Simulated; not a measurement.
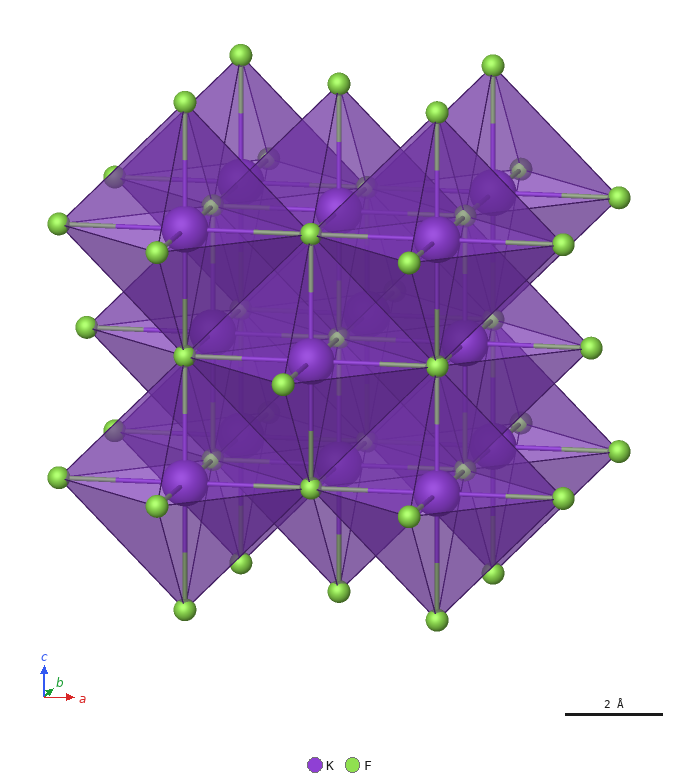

Figure 1. The structure as given in the input (polyhedral view of the cell 4 times as large as that of the calculation, set on its symmetry axes, seen slightly off an axis; polyhedra are completed across the faces of the cell). An atom can appear more than once, as a periodic image.

## KF: single-point calculation

System: KF (Fm-3m, 2 atoms in the cell).
Method: DFT, PBE, plane waves, PAW, no spin polarisation.

The structure derives from an entry of the Crystallography Open Database.

What the program printed
```
Engine: dft, aarch64-unknown-linux-gnu
Pseudopotentials: kind: paw
Pseudopotential: K, paw, valence charge 9, recommended cutoff 420 eV (normal), K.paw
Pseudopotential: F, paw, valence charge 7, recommended cutoff 420 eV (normal), F.paw
Functional definition: PBE
  parameter kappa = 0.804
  parameter beta = 0.06672455060314922
  exchange = pbe_x(kappa = kappa, mu = beta*pi^2/3)
  correlation = pbe_c(beta = beta)
Crystal: 2 atoms, lattice volume = 38.218 Å³
Basis set: ecut = 420 eV, 725 PW (Γ), exchange–correlation on 54×54×54 points (8 copies of the dense FFT grid, shifted against one another)
Bands: 12, of which v1, the nominal top of the filled ones, is band 8 counted from 1 (7 counted from 0)
Symmetry: 48 space group operations
Space group: Fm-3m (ITA 225), of the structure as read, at distance tolerance 3.4e-5 Å
k-points: 29 of 512
Non-local potential: K, projectors of the file, l = 0: 3, l = 1: 2, l = 2: 2
Non-local potential: F, projectors of the file, l = 0: 2, l = 1: 2, l = 2: 1
PAW form: soft (Blöchl's): semilocal exchange-correlation on the pseudo side does not see the compensation charge
PAW one-centre angular grid: K, 110 points (default); XC on 64 Gauss nodes
PAW one-centre angular grid: F, 110 points (default); XC on 64 Gauss nodes
Initial density: superposition of atomic densities (neutral atoms: chi_scale 0, normalization atom), corrected by the library's trained network
Initial wavefunctions: pseudopotential atomic-orbital guess
Functional: x = pbe(κ = 0.804, μ = 0.2195149727645171), c = pbe(β = 0.06672455060314922)
SCF iter   1: F=—  HF=-2348.796734 eV  |F-HF|=—  |Δ(HF+E_count)|=         —  Δρ=6.75e-4  dr2=8.49e-5  ethr=1.77e-3  ⟨swp⟩=5.7  Hψ=2224  notcnv=0
preconditioner: auto → none  [insulator: Δε(μ)=6.169 eV  Ē_g=17.598 eV  σ=0.050 eV  W_gap=1.00  n_scr=14 (ndim 8)  ℏωp=22.5 eV  f_vac=0.124  D(μ)=0.00/eV (n_scr^D=0)  ε∞_Penn≈2.6]
SCF iter   2: F=—  HF=-2348.796822 eV  |F-HF|=—  |Δ(HF+E_count)|=   8.78e-5  Δρ=1.42e-3  dr2=5.52e-4  ethr=5.31e-7  ⟨swp⟩=2.2  Hψ=856  notcnv=0
SCF iter   3: F=—  HF=-2348.796696 eV  |F-HF|=—  |Δ(HF+E_count)|=   1.26e-4  Δρ=4.54e-4  dr2=6.51e-5  ethr=5.31e-7  ⟨swp⟩=2.0  Hψ=551  notcnv=0
SCF iter   4: F=—  HF=-2348.796696 eV  |F-HF|=—  |Δ(HF+E_count)|=   3.22e-7  Δρ=1.49e-4  dr2=6.60e-6  ethr=4.07e-7  ⟨swp⟩=2.0  Hψ=551  notcnv=0
SCF iter   5: F=—  HF=-2348.796694 eV  |F-HF|=—  |Δ(HF+E_count)|=   1.63e-6  Δρ=4.12e-5  dr2=5.03e-7  ethr=4.12e-8  ⟨swp⟩=2.0  Hψ=419  notcnv=0
SCF iter   6: F=-2348.796694 eV  HF=-2348.796694 eV  |F-HF|=1.54e-8  |Δ(HF+E_count)|=   1.20e-7  Δρ=8.02e-6  dr2=1.82e-8  ethr=6.25e-10  ⟨swp⟩=5.1  Hψ=1797  notcnv=0
SCF 1 converged in 6 iterations: F = -2348.796694 eV  dr2 = 1.82e-8
  greatest PAW one-centre occupation: 0.988 electrons in one spin orbital (limit 2), on the K atom at site 0 (counted from 0), in its partial waves of l = 0
```

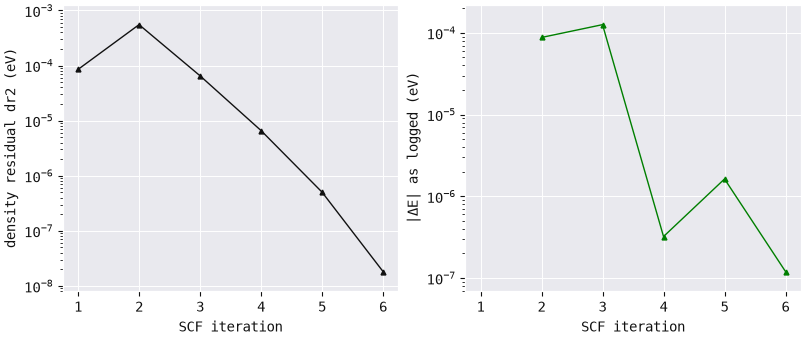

Figure 2. Convergence of the self-consistent field: density residual dr2 and size of the energy change against the SCF iteration. The residual comes down, with one marked jump up, by a factor of about 7, at step 2.

```
SCF converged after 6 iterations
Free energy (F): -2348.796694 eV
Harris-Foulkes:  -2348.796694 eV  (|F-HF|=1.54e-8)
Internal energy: -2348.796694 eV  (E = F + TS)
E sigma→0 (E₀):  -2348.796694 eV
Fermi energy:    4.534728 eV
--- Per-component energies (eV) ---
  E_band       = -125.406655
  E_kinetic    = 462.312924
  E_local      = -1112.025058  (includes V_loc(G=0)·N_el)
  E_nonlocal   = 85.952333
  E_hartree    = 401.072362
  E_xc         = -216.464072
  E_vxc        = -269.082069  (∫ρ·V_xc dr)
  E_paw        = -982.194857  (= ΣΔE_a)
  E_vpaw       = -94.707370  (= ΣTr[D̂ρ^β])
  E_aug_tail   = 0.002065  (compensation charges beyond the density's cutoff)
  E_ewald      = -987.452390
  E_smearing   = -0.000000  (= −TS)
  E_closure    = -0.000000  (closes the sum)
  Σ components = -2348.796694   (vs F -2348.796694, Δ=0.00e0)
--- Forces (eV/Å), atoms counted from 1 ---
  atom   1  K     -0.00000000     0.00000000     0.00000000
  atom   2  F      0.00000000     0.00000000     0.00000000
  max |Σ_I F_I| component: 2.81e-29 eV/Å
--- Stress (GPa, compression-positive) ---
        1.315999       0.000000       0.000000
       -0.000000       1.315999       0.000000
       -0.000000      -0.000000       1.315999
  P = ⅓ Tr σ = 1.3160 GPa (13.160 kbar)
--- Band table (eV; the first three rows and the last of 29) ---
  k-point 0: bands = ["-24.6799", "-17.2040", "-7.9318", "-7.9318", "-7.9318", "1.4486", "1.4486", "1.4486", "7.6204", "12.1187", "12.1187", "12.1187"]
  k-point 1: bands = ["-24.6663", "-17.2165", "-7.9725", "-7.9372", "-7.9372", "1.3092", "1.3959", "1.3959", "8.0520", "11.8740", "12.3239", "12.3239"]
  k-point 2: bands = ["-24.6333", "-17.2469", "-8.0698", "-7.9502", "-7.9502", "1.0140", "1.2717", "1.2717", "9.1284", "11.5352", "12.8300", "12.8300"]
  k-point 28: bands = ["-24.5627", "-17.2453", "-8.3154", "-8.3154", "-8.0189", "1.0462", "1.2851", "1.2851", "11.1794", "11.1794", "12.6287", "14.7744"]
```

File rho_z.tsv
```
# z_ang	rho[e/angstrom^3]
# format = dft-planar-average/11
# lattice	0.000000000	2.673499318	2.673499318
# lattice	2.673499318	0.000000000	2.673499318
# lattice	2.673499318	2.673499318	0.000000000
# sites	2
# site	19	0.000000000	0.000000000	0.000000000
# site	9	2.673499318	2.673499318	2.673499318
0.000000	5.733347e-1
0.140033	5.604138e-1
0.280067	5.211598e-1
0.420100	4.573288e-1
0.560133	3.778321e-1
0.700166	2.984218e-1
0.840200	2.363581e-1
0.980233	2.044984e-1
1.120266	2.106680e-1
1.260300	2.628854e-1
1.400333	3.659568e-1
1.540366	5.051515e-1
1.680400	6.404767e-1
1.820433	7.239389e-1
1.960466	7.239389e-1
2.100499	6.404767e-1
2.240533	5.051515e-1
2.380566	3.659568e-1
2.520599	2.628854e-1
2.660633	2.106680e-1
2.800666	2.044984e-1
2.940699	2.363581e-1
3.080733	2.984218e-1
3.220766	3.778321e-1
3.360799	4.573288e-1
3.500832	5.211598e-1
3.640866	5.604138e-1
```

File v_z.tsv
```
# z_ang	v_es[eV]	v_tot[eV]
# format = dft-planar-average/11
# xc	pbe
# density_cutoff_ev	1680
# datasets	K=:simpson_from_first_knot:soft	F=:simpson_from_first_knot:soft
# lattice	0.000000000	2.673499318	2.673499318
# lattice	2.673499318	0.000000000	2.673499318
# lattice	2.673499318	2.673499318	0.000000000
# sites	2
# site	19	0.000000000	0.000000000	0.000000000
# site	9	2.673499318	2.673499318	2.673499318
0.000000	-1.483132e0	-1.076877e1
0.140033	-1.289174e0	-1.051515e1
0.280067	-7.200456e-1	-9.778818e0
0.420100	2.003038e-1	-8.608874e0
0.560133	1.401931e0	-7.116554e0
0.700166	2.764697e0	-5.465617e0
0.840200	4.121141e0	-3.851713e0
0.980233	5.270872e0	-2.528907e0
1.120266	5.686459e0	-2.082991e0
1.260300	5.357323e0	-2.514762e0
1.400333	4.765173e0	-3.281567e0
1.540366	4.160346e0	-4.068786e0
1.680400	3.693573e0	-4.678821e0
1.820433	3.465209e0	-4.986194e0
1.960466	3.465209e0	-4.986194e0
2.100499	3.693573e0	-4.678821e0
2.240533	4.160346e0	-4.068786e0
2.380566	4.765173e0	-3.281567e0
2.520599	5.357323e0	-2.514762e0
2.660633	5.686459e0	-2.082991e0
2.800666	5.270872e0	-2.528907e0
2.940699	4.121141e0	-3.851713e0
3.080733	2.764697e0	-5.465617e0
3.220766	1.401931e0	-7.116554e0
3.360799	2.003038e-1	-8.608874e0
3.500832	-7.200456e-1	-9.778818e0
3.640866	-1.289174e0	-1.051515e1
```

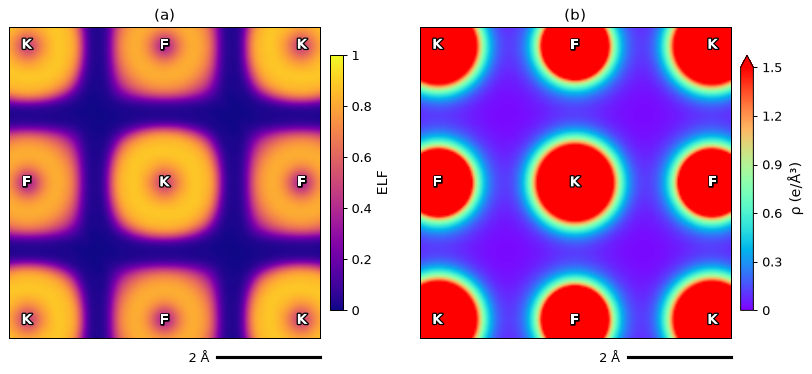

Figure 3. (a) ELF; (b) valence pseudo-density on the (001) plane of the conventional cell. Atoms in the plane: K and F. K–F (2.67 Å): ρ at the midpoint is about 0.12 e/Å³; the ELF is about 0.05 at the midpoint (ionic bonding with no shared pair). Away from the nuclei the density in this plane falls to 0.02 e/Å³ at its lowest. The strong features right at K lie inside the PAW spheres (semicore, d or f shells) and say nothing about bonding. Core electrons are frozen (PAW), so the fields are smoothed inside the atomic spheres.

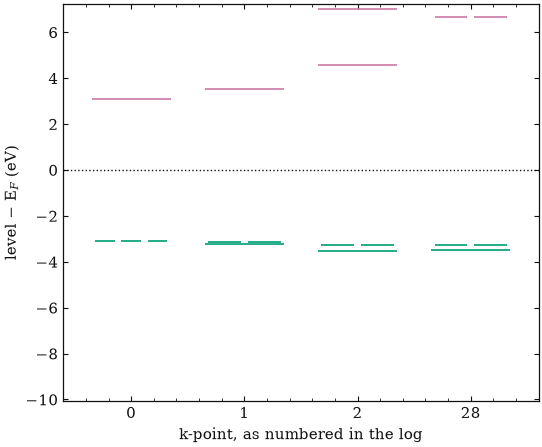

Figure 4. Kohn–Sham levels near the Fermi level (dotted) at the few k-points that the log prints; levels within 0.02 eV of each other stand side by side. Among these points the highest filled and lowest empty levels are 6.17 eV apart, which is the gap on the mesh.

The run was set up as follows.

Input
```yaml
crystal:
  lattice:
    - [0.0, 2.6734993184, 2.6734993184]
    - [2.6734993184, 0.0, 2.6734993184]
    - [2.6734993184, 2.6734993184, 0.0]
  atoms:
    - { symbol: K, position: [0.0, 0.0, 0.0] }
    - { symbol: F, position: [0.5, 0.5, 0.5] }
basis:
  ecutwfc: 420
  ecutrho_ratio: 4
kpoints:
  mp_grid: { grid: [8, 8, 8] }
hamiltonian:
  xc: pbe
scf:
  occupations: { method: gaussian, width: 0.05 }
  mixing: { algorithm: msr1, beta: 0.7, ndim: 8 }
output:
  forces: true
  stress: true
  write_density: true
  write_potential: true
  elf: true
  volumetric_format: npy
```

Command:
```bash
dft run input.yaml --threads 4 --pin off --max-ram 8192MiB --backend cpu --events-out ev --progress --plain --runs-dir out
```

Summary

| quantity | value |
| --- | --- |
| outcome | converged |
| space group (tolerance 0.01 Å) | Fm-3m (225) |
| electrons treated | 16 |
| free energy | −2348.7967 eV |
| Fermi energy | 4.535 eV |
| gap on the k-point mesh | 6.17 eV |
| pressure | 1.32 GPa |
| largest force (length of the vector) | under 0.001 eV/Å |
| hardware | 4 threads of Arm Neoverse V1, 24 GiB of memory available, shared host |
| peak memory | 0.28 GiB |

Remarks

Settings chosen away from the usual ones: scf.mixing.algorithm = "msr1", scf.mixing.beta = 0.7, scf.mixing.ndim = 8.

The run behind this (2 atoms in its input) took 0.5 s (wall time) on 4 threads of Arm Neoverse V1. The machine was shared, so the time is rough. The program was a development build.
